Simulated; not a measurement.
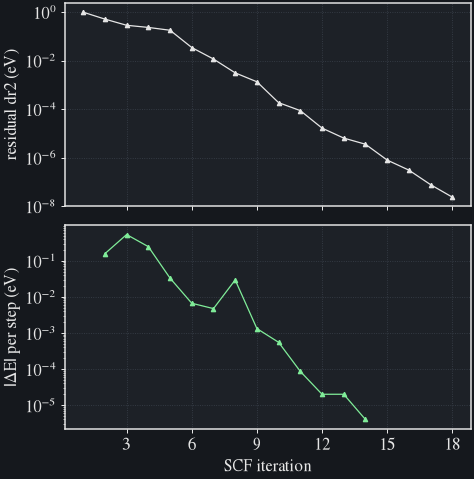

The plot shows the SCF iterations of a calculation: density residual dr2, step-to-step change of the Harris–Foulkes energy. Energy differences below 3 × 10⁻⁶ eV aren't drawn. dr2 is the charge part; the magnetisation has a residual of its own.

NbBr$_{3}$ (4 atoms in the cell), run with an electronic-structure code.

```
crystal:
  lattice:
    - [3.0986577261, 1.7890108723, 3.9033879007]
    - [-3.0986577261, 1.7890108723, 3.9033879007]
    - [0.0, -3.5780217445, 3.9033879007]
  atoms:
    - { symbol: Nb, position: [0.0, 0.0, 0.0], spin: 1.93 }
    - { symbol: Br, position: [0.2086278428, 0.2086278428, 0.2086278428], spin: -0.16 }
    - { symbol: Br, position: [0.7913721572, 0.7913721572, 0.7913721572], spin: -0.16 }
    - { symbol: Br, position: [0.5, 0.5, 0.5], spin: -0.29 }
kpoints:
  mp_grid: { grid: [15, 15, 15] }
hamiltonian:
  xc: r2scan
scf:
  occupations: { method: gaussian, width: 0.1 }
output:
  forces: true
  eigenvalues: true
  stress: true
magnetization:
  spin_polarized: true
```

Launched with:
```bash
dft run input.yaml --threads 1 --pin off --max-ram 2560MiB --backend cpu --events-out ev --progress --plain --runs-dir out
```

Was self-consistency reached?

It did not finish: the time limit cut it off after 18 iterations. The residual is still falling at the last step (down to 2.4 × 10⁻⁸). From the first spectrum the program read the system as a metal and chose the Kerker preconditioner.

Read the residual at the first and at the last step drawn.

It starts near 1 and ends near 2 × 10⁻⁸ eV.

Time and hardware: the run behind this (4 atoms in its input) was stopped at its time limit after 4.7 min of wall time on one thread of Intel Xeon at 2.7 GHz, with a peak memory of 2 GiB. The host was shared, and the program was a development build.
